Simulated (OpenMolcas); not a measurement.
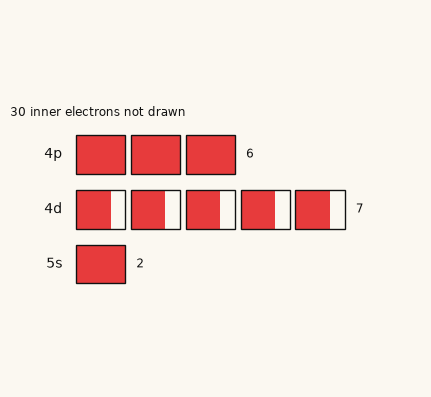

The outer shells of the leading configuration of the lowest level: a box for each of the 2l + 1 orbitals, shaded by the share of the shell that is filled, with the electron count at the right.

# Multiconfigurational calculation for Rh (part 1 of 2)

Rh. Computed at this level: state-averaged CASSCF, active space 7 electrons in the shell 4d, basis ANO-RCC-VTZP, DKH2 scalar Hamiltonian, spin-orbit coupling by RASSI with atomic mean-field integrals (OpenMolcas).

## Summary

- outcome: converged
- lowest level: 4d⁷ 5s² ⁴F₉/₂
- first excited level: 4d⁷ 5s² ⁴F₇/₂, 2,003 cm⁻¹
- energy of the lowest spin-free term: −4780.40485 hartree
- energy of the lowest spin-orbit level: −4780.41432 hartree
- largest spread among components of a term: 0.0 cm⁻¹
- hardware: 1 thread of Intel Xeon (Granite Rapids), 64 GiB of memory available, shared host
- wall time: 8 s

## Notes

Without dynamic correlation the splittings between terms come out too large, often by 20 to 50 %. Limits: listed ground configuration lies outside the active space; levels of higher terms that fall inside the range are not drawn; only configurations of the active space are included.

## The input
```
&GATEWAY
Coord
1

Rh 0.0 0.0 0.0
Basis=ANO-RCC-VTZP
Group=XYZ
NoMove
AngMom=0.0 0.0 0.0
AMFI
&SEWARD
&RASSCF
FileOrb=start.orb
Symmetry=1
Spin=4
nActEl=7 0 0
Inactive=10 9
Ras2=5 0
CIRoot=10 10 1
SDav=10
CIMx=300
Iter=120 100
PrWF=0.3
OrbListing=Nothing
MaxOrb=0
Atom
>>> COPY $Project.JobIph JOB001
&RASSCF
FileOrb=start.orb
Symmetry=1
Spin=2
nActEl=7 0 0
Inactive=10 9
Ras2=5 0
CIRoot=40 40 1
SDav=40
CIMx=300
Iter=120 100
PrWF=0.3
OrbListing=Nothing
MaxOrb=0
Atom
>>> COPY $Project.JobIph JOB002
&RASSI
NrOfJobIphs=2 10 40
1 2 3 4 5 6 7 8 9 10
1 2 3 4 5 6 7 8 9 10 11 12 13 14 15 16 17 18 19 20 21 22 23 24 25 26 27
28 29 30 31 32 33 34 35 36 37 38 39 40
IphNames
JOB001
JOB002
EJob
SpinOrbit
DIPRint=1.0
SOCoupling=1000.0
Subsets=2
MEES
Property=10
'ANGMOM' 1 'ANGMOM' 2 'ANGMOM' 3 'MLTPL  1' 1 'MLTPL  1' 2 'MLTPL  1' 3
'AMFI' 1 'AMFI' 2 'AMFI' 3 'MLTPL  2' 6
SOProperty=3
'ANGMOM' 1 'ANGMOM' 2 'ANGMOM' 3
```

The file start.orb holds starting orbitals from an earlier step. A driver script formed the levels outside the program, from RASSI's spin-orbit matrix and the active-space energies, averaged over the components of each term or state.

Launched with:
```bash
OMP_NUM_THREADS=1 MOLCAS_MEM=1689 MOLCAS_PROJECT=a pymolcas a.inp > a.log  # once for each step of the input, in one work folder
```

## Log (extracts)
```
--- SEWARD ---
Basis set label: RH.ANO-RCC...7S6P4D2F1G.

      Electronic valence basis set:
      ------------------
      Associated Effective Charge  45.000000 au
      Associated Actual Charge     45.000000 au
      Nuclear Model: Point charge

      Shell  nPrim  nBasis  Cartesian Spherical Contaminant
         s      21       7        X
         p      18       6        X
         d      13       4                 X
         f       6       2                 X
         g       4       1                 X
                  Relativistic Douglas-Kroll-Hess integrals:
                    - DKH order of Hamiltonian: 2
                    - DKH order of Properties : 0
                  Atomic mean-field integrals
--- RASSCF ---
Wave function specifications:
      -----------------------------

      Number of closed shell electrons          38
      Number of electrons in active shells       7
      Max number of holes in RAS1 space          0
      Max nr of electrons in RAS3 space          0
      Number of inactive orbitals               19
      Number of active orbitals                  5
      Number of secondary orbitals              44
      Spin quantum number                      1.5
      State symmetry                             1
Orbital specifications:
      -----------------------

      Symmetry species                           1   2
                                                ag  au
      Frozen orbitals                            0   0
      Inactive orbitals                         10   9
      Active orbitals                            5   0
      RAS1 orbitals                              0   0
      RAS2 orbitals                              5   0
      RAS3 orbitals                              0   0
      Secondary orbitals                        21  23
      Deleted orbitals                           0   0
      Number of basis functions                 36  32
      Number of CSFs                            10
      Number of root(s) required                10
      Iter CI   SX   CI       RASSCF       Energy    max ROT     max BLB   max BLB  Level Ln srch  Step   QN
          iter iter root      energy       change     param      element    value   shift minimum  type update
 Nr of preliminary CI iterations:   1
      Total energies have been shifted. Add                -4000.00 au
        1   1   10    0  -780.32865122    0.00E+00   8.68E-02   12  19 1  1.55E-01*  0.06   0.00    SX    NO
        2   1   10    0  -780.37159446   -4.29E-02*  3.83E-02    7  13 2  1.09E-01*  0.06   0.00    SX    NO
        3   1    9    0  -780.38036107   -8.77E-03*  2.70E-02    7  13 2 -6.32E-02*  0.05   0.00    SX    NO
        4   1    9    0  -780.38403414   -3.67E-03*  1.81E-02    7  13 2  4.30E-02*  0.06   0.00    SX    NO
        5   1    9    0  -780.38554592   -1.51E-03*  7.01E-03    7  13 2 -2.86E-02*  0.05   0.60    LS   YES
        6   1    7    0  -780.38679745   -1.25E-03* -1.72E-03   10  16 1  1.60E-03*  0.06   1.03    QN   YES
        7   1    7    0  -780.38680237   -4.92E-06*  1.01E-03   10  16 1  5.61E-04*  0.06   1.31    QN   YES
        8   1    7    0  -780.38680308   -7.14E-07* -1.91E-04   14  21 1 -8.28E-05   0.06   1.17    QN   YES
        9   1    6    0  -780.38680312   -3.74E-08*  8.51E-06   10  17 1 -1.96E-05   0.06   1.11    QN   YES
       10   1    4    0  -780.38680312   -8.28E-10   1.57E-06   10  17 1 -3.68E-06   0.06   1.07    QN   YES
      Convergence after 10 iterations
       11   1    4    0  -780.38680312   -1.09E-11   1.57E-06   10  17 1 -3.37E-07   0.06   1.07    QN   YES
      Natural orbitals and occupation numbers for root  1
      sym 1:   1.281840   1.718160   1.000000   1.718160   1.281840
      Natural orbitals and occupation numbers for root  2
      sym 1:   1.000000   1.082458   1.082458   1.917542   1.917542
      Natural orbitals and occupation numbers for root  3
      sym 1:   1.791754   1.208246   1.208246   1.000000   1.791754
::    RASSCF root number  1 Total energy:  -4780.40484855
::    RASSCF root number  2 Total energy:  -4780.40484855
::    RASSCF root number  3 Total energy:  -4780.40484855
::    RASSCF root number  4 Total energy:  -4780.40484855
::    RASSCF root number  5 Total energy:  -4780.40484855
::    RASSCF root number  6 Total energy:  -4780.40484855
::    RASSCF root number  7 Total energy:  -4780.40484855
::    RASSCF root number  8 Total energy:  -4780.34469711
::    RASSCF root number  9 Total energy:  -4780.34469711
::    RASSCF root number 10 Total energy:  -4780.34469711
--- RASSCF ---
Wave function specifications:
      -----------------------------

      Number of closed shell electrons          38
      Number of electrons in active shells       7
      Max number of holes in RAS1 space          0
      Max nr of electrons in RAS3 space          0
      Number of inactive orbitals               19
      Number of active orbitals                  5
      Number of secondary orbitals              44
      Spin quantum number                      0.5
      State symmetry                             1
Orbital specifications:
      -----------------------

      Symmetry species                           1   2
                                                ag  au
      Frozen orbitals                            0   0
      Inactive orbitals                         10   9
      Active orbitals                            5   0
      RAS1 orbitals                              0   0
      RAS2 orbitals                              5   0
      RAS3 orbitals                              0   0
      Secondary orbitals                        21  23
      Deleted orbitals                           0   0
      Number of basis functions                 36  32
      Number of CSFs                            40
      Number of root(s) required                40
      Iter CI   SX   CI       RASSCF       Energy    max ROT     max BLB   max BLB  Level Ln srch  Step   QN
          iter iter root      energy       change     param      element    value   shift minimum  type update
 Nr of preliminary CI iterations:   1
      Total energies have been shifted. Add                -4000.00 au
        1   1    5    0  -780.29603065    0.00E+00  -6.76E-03   13  20 1 -9.34E-03*  0.05   0.00    SX    NO
        2   1    8    0  -780.29628967   -2.59E-04*  3.62E-03    7  13 2 -6.56E-03*  0.05   0.00    SX    NO
        3   1    8    0  -780.29632420   -3.45E-05*  1.74E-03    7  13 2  3.43E-03*  0.05   0.00    SX    NO
        4   1    8    0  -780.29633715   -1.30E-05* -1.14E-03    7  13 2 -2.61E-03*  0.05   0.00    SX    NO
        5   1    8    0  -780.29634279   -5.64E-06*  4.56E-04    7  13 2  1.72E-03*  0.05   0.60    LS   YES
        6   1    6    0  -780.29634738   -4.59E-06* -3.15E-04   10  16 1  2.75E-04*  0.05   1.00    QN   YES
        7   1    6    0  -780.29634753   -1.43E-07* -2.53E-04   10  16 1  1.23E-04*  0.05   1.80    LS   YES
        8   1    5    0  -780.29634756   -3.55E-08*  3.47E-06   10  17 1  1.00E-05   0.05   1.00    QN   YES
        9   1    4    0  -780.29634756   -1.76E-10  -7.44E-07   10  17 1  1.99E-06   0.05   1.18    QN   YES
      Convergence after  9 iterations
       10   1    4    0  -780.29634756    3.64E-12  -7.44E-07    3  17 1 -7.92E-08   0.05   1.18    QN   YES
      Natural orbitals and occupation numbers for root  1
      sym 1:   1.371487   1.555445   1.281637   1.347559   1.443871
      Natural orbitals and occupation numbers for root  2
      sym 1:   1.519755   1.311010   1.319683   1.476432   1.373121
      Natural orbitals and occupation numbers for root  3
      sym 1:   1.568632   1.299672   1.466173   1.353786   1.311737
::    RASSCF root number  1 Total energy:  -4780.34110649
::    RASSCF root number  2 Total energy:  -4780.34110649
::    RASSCF root number  3 Total energy:  -4780.34110649
::    RASSCF root number  4 Total energy:  -4780.34110649
::    RASSCF root number  5 Total energy:  -4780.34110649
::    RASSCF root number  6 Total energy:  -4780.34110649
::    RASSCF root number  7 Total energy:  -4780.34110649
::    RASSCF root number  8 Total energy:  -4780.34110649
::    RASSCF root number  9 Total energy:  -4780.34110649
::    RASSCF root number 10 Total energy:  -4780.32118011
::    RASSCF root number 11 Total energy:  -4780.32118011
::    RASSCF root number 12 Total energy:  -4780.32118011
::    RASSCF root number 13 Total energy:  -4780.32118011
::    RASSCF root number 14 Total energy:  -4780.32118011
::    RASSCF root number 15 Total energy:  -4780.32118011
::    RASSCF root number 16 Total energy:  -4780.32118011
::    RASSCF root number 17 Total energy:  -4780.32118011
::    RASSCF root number 18 Total energy:  -4780.32118011
::    RASSCF root number 19 Total energy:  -4780.32118011
::    RASSCF root number 20 Total energy:  -4780.32118011
::    RASSCF root number 21 Total energy:  -4780.32118011
::    RASSCF root number 22 Total energy:  -4780.32118011
::    RASSCF root number 23 Total energy:  -4780.32118011
::    RASSCF root number 24 Total energy:  -4780.31333424
::    RASSCF root number 25 Total energy:  -4780.31333424
::    RASSCF root number 26 Total energy:  -4780.31333424
::    RASSCF root number 27 Total energy:  -4780.31333424
::    RASSCF root number 28 Total energy:  -4780.31333424
::    RASSCF root number 29 Total energy:  -4780.26140096
::    RASSCF root number 30 Total energy:  -4780.26140096
```

(Continued in part 2.)
